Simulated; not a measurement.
**Na3MgBiO4: a trial structure relaxed**

Where does Na3MgBiO4 go from the start given, structure listed in a database for this formula (Pm, No. 6)?

Program: an electronic-structure code. Level of theory: DFT PBE, scalar-relativistic, plane waves, PAW. These are calculated values, not measurements.

## Step 1: The system as given

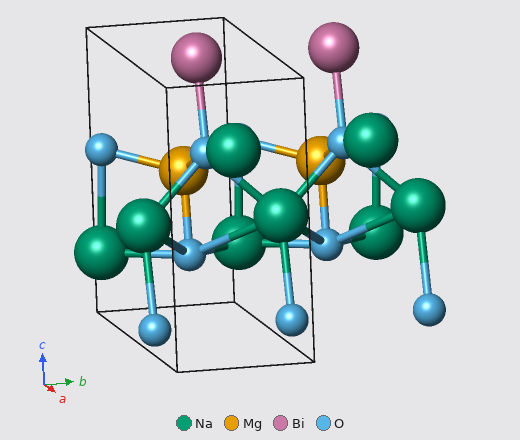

Start, viewed slightly off an axis; sodium teal, magnesium amber, bismuth pink, oxygen blue. 1×2×1 cells are drawn. Atoms on the faces are drawn again on the opposite ones.

Coordinates:

```
CELL_PARAMETERS angstrom
6.34070 0.00000 0.00000
0.00000 3.40065 0.00000
-0.86321 0.00000 6.71880
ATOMIC_POSITIONS crystal
Na 0.64048 0.00000 0.43896
Na 0.94818 0.50000 0.75191
Na 0.08822 0.00000 0.22815
Mg 0.29642 0.50000 0.54225
Bi 0.51761 0.50000 0.98587
O 0.73258 0.00000 0.09186
O 0.33149 0.50000 0.25434
O 0.13827 0.00000 0.60038
O 0.59842 0.50000 0.66879
```

## Step 2: A first look at the start

Contents of input.yaml:

```yaml
crystal:
  lattice:
    - [6.3406967501, 0.0, 0.0]
    - [0.0, 3.4006451061, 0.0]
    - [-0.8632141141, 0.0, 6.7187988769]
  atoms:
    - { symbol: Na, position: [0.64048469, 0.0, 0.43895675] }
    - { symbol: Na, position: [0.94817728, 0.5, 0.75190856] }
    - { symbol: Na, position: [0.08822303, 0.0, 0.22814979] }
    - { symbol: Mg, position: [0.29641787, 0.5, 0.54225328] }
    - { symbol: Bi, position: [0.51760885, 0.5, 0.98586525] }
    - { symbol: O, position: [0.7325806, 0.0, 0.09186095] }
    - { symbol: O, position: [0.33148851, 0.5, 0.25433704] }
    - { symbol: O, position: [0.13826652, 0.0, 0.6003794] }
    - { symbol: O, position: [0.59841964, 0.5, 0.66878898] }
basis:
  ecutwfc: 420
kpoints:
  mp_grid: { grid: [4, 6, 4] }
hamiltonian:
  xc: pbe
scf:
  occupations: { method: gaussian, width: 0.1 }
  lower_state_search: "off"
output:
  forces: true
  stress: true
  eigenvalues: true
```

Launch:

```sh
$ dft run input.yaml --threads 1 --pin off --max-ram 2560MiB --backend cpu --events-out ev --progress --plain --runs-dir out
```

Log:

```text
Warning: RAYON_NUM_THREADS=1 ignored (pool sized by the plan → 1); use --threads N
Engine: dft, aarch64-unknown-linux-gnu
Pseudopotentials: kind: paw
Pseudopotential: Na, paw, valence charge 9, recommended cutoff 420 eV (normal), Na.paw
Pseudopotential: Mg, paw, valence charge 10, recommended cutoff 420 eV (normal), Mg.paw
Pseudopotential: Bi, paw, valence charge 15, recommended cutoff 420 eV (normal), Bi.paw
Pseudopotential: O, paw, valence charge 6, recommended cutoff 420 eV (normal), O.paw
Functional definition: PBE
  parameter kappa = 0.804
  parameter beta = 0.06672455060314922
  exchange = pbe_x(kappa = kappa, mu = beta*pi^2/3)
  correlation = pbe_c(beta = beta)
Crystal: 9 atoms, lattice volume = 144.874 Å³
Basis set: ecut = 420 eV, 2841 PW (Γ), exchange–correlation on 90×48×96 points (8 copies of the dense FFT grid, shifted against one another)
Bands: 47, of which v1, the nominal top of the filled ones, is band 38 counted from 1 (37 counted from 0)
Symmetry: 2 space group operations
Space group: Pm (ITA 6), of the structure as read, at distance tolerance 5.3e-5 Å
k-points: 40 of 96 (time reversal used)
Non-local potential: Na, projectors of the file, l = 0: 3, l = 1: 2, l = 2: 1
Non-local potential: Mg, projectors of the file, l = 0: 3, l = 1: 2, l = 2: 1
Non-local potential: Bi, projectors of the file, l = 0: 2, l = 1: 2, l = 2: 2, l = 3: 2
Non-local potential: O, projectors of the file, l = 0: 2, l = 1: 2, l = 2: 1
PAW form: soft (Blöchl's): semilocal exchange-correlation on the pseudo side does not see the compensation charge
PAW one-centre angular grid: Na, 110 points (default); XC on 64 Gauss nodes
PAW one-centre angular grid: Mg, 110 points (default); XC on 64 Gauss nodes
PAW one-centre angular grid: Bi, 590 points (default); XC on 64 Gauss nodes
PAW one-centre angular grid: O, 110 points (default); XC on 64 Gauss nodes
Initial density: superposition of atomic densities (neutral atoms: chi_scale 0, normalization atom), corrected by the library's trained network
Initial wavefunctions: pseudopotential atomic-orbital guess
Functional: x = pbe(κ = 0.804, μ = 0.2195149727645171), c = pbe(β = 0.06672455060314922)
SCF iter   1: F=—  HF=-21052.818928 eV  |F-HF|=—  |Δ(HF+E_count)|=         —  Δρ=3.08e-3  dr2=1.55e-2  ethr=1.77e-3  ⟨swp⟩=6.5  Hψ=7623  notcnv=0  defer=30
preconditioner: auto → Resta (q_TF=auto, 2.450 Å⁻¹)  ε∞=2.6  [insulator: Δε(μ)=1.381 eV  Ē_g=19.173 eV  σ=0.100 eV  W_gap=1.00  n_scr=38 (ndim 8)  ℏωp=24.3 eV  f_vac=0.146  D(μ)=0.00/eV (n_scr^D=0)  ε∞_Penn≈2.6]
SCF iter   2: F=—  HF=-21052.814879 eV  |F-HF|=—  |Δ(HF+E_count)|=   4.05e-3  Δρ=2.04e-3  dr2=4.18e-3  ethr=2.04e-5  ⟨swp⟩=2.0  Hψ=3152  notcnv=0  defer=40
SCF iter   3: F=—  HF=-21052.814649 eV  |F-HF|=—  |Δ(HF+E_count)|=   2.31e-4  Δρ=8.89e-4  dr2=1.50e-3  ethr=5.50e-6  ⟨swp⟩=2.0  Hψ=2275  notcnv=0  defer=2
automatic band count: iteration 3 solves 45 bands in place of 47: the levels show a gap, and the empty bands left out lie too high to hold charge; the band table lists the bands solved (type scf.n_extra_bands for more)
SCF iter   4: F=—  HF=-21052.814661 eV  |F-HF|=—  |Δ(HF+E_count)|=   1.23e-5  Δρ=2.37e-4  dr2=9.19e-5  ethr=1.97e-6  ⟨swp⟩=2.0  Hψ=2206  notcnv=0  defer=2
SCF iter   5: F=—  HF=-21052.814622 eV  |F-HF|=—  |Δ(HF+E_count)|=   3.95e-5  Δρ=1.64e-4  dr2=4.07e-5  ethr=1.21e-7  ⟨swp⟩=2.1  Hψ=2738  notcnv=0  defer=2
SCF iter   6: F=—  HF=-21052.814631 eV  |F-HF|=—  |Δ(HF+E_count)|=   8.94e-6  Δρ=8.66e-5  dr2=1.08e-5  ethr=5.36e-8  ⟨swp⟩=2.0  Hψ=2402  notcnv=0  defer=2
SCF iter   7: F=—  HF=-21052.814633 eV  |F-HF|=—  |Δ(HF+E_count)|=   2.68e-6  Δρ=2.57e-5  dr2=1.12e-6  ethr=1.42e-8  ⟨swp⟩=2.0  Hψ=2262  notcnv=0  defer=2
SCF iter   8: F=—  HF=-21052.814634 eV  |F-HF|=—  |Δ(HF+E_count)|=   9.98e-7  Δρ=1.58e-5  dr2=3.83e-7  ethr=1.48e-9  ⟨swp⟩=2.0  Hψ=2547  notcnv=0  defer=2
SCF iter   9: F=-21052.814635 eV  HF=-21052.814634 eV  |F-HF|=4.17e-8  |Δ(HF+E_count)|=   2.43e-7  Δρ=3.87e-6  dr2=2.80e-8  ethr=1.32e-10  ⟨swp⟩=8.0  Hψ=7880  notcnv=0
SCF 1 converged in 9 iterations: F = -21052.814635 eV  dr2 = 2.80e-8
SCF converged after 9 iterations
Free energy (F): -21052.814635 eV
Harris-Foulkes:  -21052.814634 eV  (|F-HF|=4.17e-8)
Internal energy: -21052.814635 eV  (E = F + TS)
E sigma→0 (E₀):  -21052.814635 eV
Fermi energy:    5.796216 eV
--- Per-component energies (eV) ---
  E_band       = -1118.912948
  E_kinetic    = 1440.379531
  E_local      = -8640.101859  (includes V_loc(G=0)·N_el)
  E_nonlocal   = 1197.319754
  E_hartree    = 3085.212991
  E_xc         = -596.044365
  E_vxc        = -713.039956  (∫ρ·V_xc dr)
  E_paw        = -12375.756164  (= ΣΔE_a)
  E_vpaw       = -573.902368  (= ΣTr[D̂ρ^β])
  E_aug_tail   = 0.009177  (compensation charges beyond the density's cutoff)
  E_ewald      = -5163.833698
  E_smearing   = -0.000000  (= −TS)
  E_closure    = 0.000000  (closes the sum)
  Σ components = -21052.814635   (vs F -21052.814635, Δ=0.00e0)
--- Forces (eV/Å), atoms counted from 1 ---
  atom   1  Na    -0.01678280     0.00000000    -0.02953112
  atom   2  Na    -0.00616485     0.00000000    -0.05337339
  atom   3  Na    -0.00046333    -0.00000000     0.01004252
  atom   4  Mg     0.03161263    -0.00000000     0.02809738
  atom   5  Bi     0.06407296    -0.00000000     0.03207037
  atom   6  O     -0.06719760     0.00000000    -0.02535250
  atom   7  O      0.03324358     0.00000000    -0.00255857
  atom   8  O      0.01377906     0.00000000    -0.00497050
  atom   9  O     -0.05215328    -0.00000000     0.04565506
  max |Σ_I F_I| component: 7.92e-5 eV/Å
--- Stress (GPa, compression-positive) ---
       -0.248944       0.000000       0.128984
        0.000000      -0.184970       0.000000
        0.128985       0.000000      -0.173603
  P = ⅓ Tr σ = -0.2025 GPa (-2.025 kbar)
--- Band table (eV; the first three rows and the last of 40) ---
  k-point 0: bands = ["-67.7468", "-45.4991", "-45.2860", "-45.1654", "-34.5341", "-34.5096", "-34.4788", "-17.5346", "-17.4988", "-17.4266", "-17.3834", "-17.3757", "-17.3278", "-17.2621", "-17.2506", "-17.2006", "-17.1818", "-17.1673", "-17.1417", "-17.0841", "-17.0627", "-12.7189", "-10.8214", "-10.7086", "-10.3681", "-4.4402", "1.2542", "2.0592", "2.1409", "2.3104", "3.1977", "3.6513", "3.7611", "3.9524", "4.1979", "4.3837", "4.4916", "4.6979", "6.9350", "8.2064", "9.4526", "10.5354", "11.4546", "11.7687", "12.5813"]
  k-point 1: bands = ["-67.7468", "-45.4991", "-45.2860", "-45.1654", "-34.5341", "-34.5096", "-34.4788", "-17.5338", "-17.4987", "-17.4265", "-17.3833", "-17.3759", "-17.3232", "-17.2675", "-17.2524", "-17.2018", "-17.1804", "-17.1663", "-17.1419", "-17.0842", "-17.0624", "-12.7078", "-10.8881", "-10.6500", "-10.3766", "-4.4212", "1.2510", "2.0062", "2.0597", "2.5217", "2.9970", "3.4234", "3.8858", "3.9569", "4.2603", "4.5014", "4.6784", "4.7373", "6.7162", "8.1981", "9.2625", "10.6265", "11.4694", "12.0539", "12.4090"]
  k-point 2: bands = ["-67.7468", "-45.4991", "-45.2860", "-45.1654", "-34.5341", "-34.5096", "-34.4788", "-17.5331", "-17.4985", "-17.4265", "-17.3832", "-17.3760", "-17.3175", "-17.2745", "-17.2536", "-17.2030", "-17.1792", "-17.1654", "-17.1420", "-17.0842", "-17.0622", "-12.6965", "-10.9336", "-10.6113", "-10.3865", "-4.4021", "1.2516", "1.9497", "2.0603", "2.6110", "2.8655", "3.2940", "3.9615", "4.0557", "4.2558", "4.5142", "4.6561", "4.9978", "6.4764", "8.4087", "8.8185", "10.7837", "11.4843", "12.1295", "12.7453"]
  k-point 39: bands = ["-67.7463", "-45.4967", "-45.2835", "-45.1628", "-34.5332", "-34.5080", "-34.4914", "-17.6138", "-17.4889", "-17.4357", "-17.4127", "-17.3344", "-17.2692", "-17.2584", "-17.2489", "-17.2401", "-17.2331", "-17.1532", "-17.1473", "-17.1346", "-17.0493", "-11.9099", "-10.7228", "-10.6297", "-10.2767", "-4.5318", "0.7087", "1.1763", "2.0776", "2.4130", "2.6135", "3.2099", "3.4153", "3.4837", "3.9439", "4.2316", "4.4139", "5.0745", "7.0363", "9.0917", "9.7580", "10.8927", "10.9896", "12.4311", "12.8526"]
```

Run time: 23 s. Hardware: 1 thread of Arm Neoverse V2, shared host; peak memory 0.47 GiB.

Read-out: pressure -0.2 GPa, largest force 0.07 eV/Å, gap on this mesh 1.38 eV. The gap decides the next run's mesh: 4×8×4 points and a smearing of 0.02 eV.

(Part 1 of 2 ends here.)
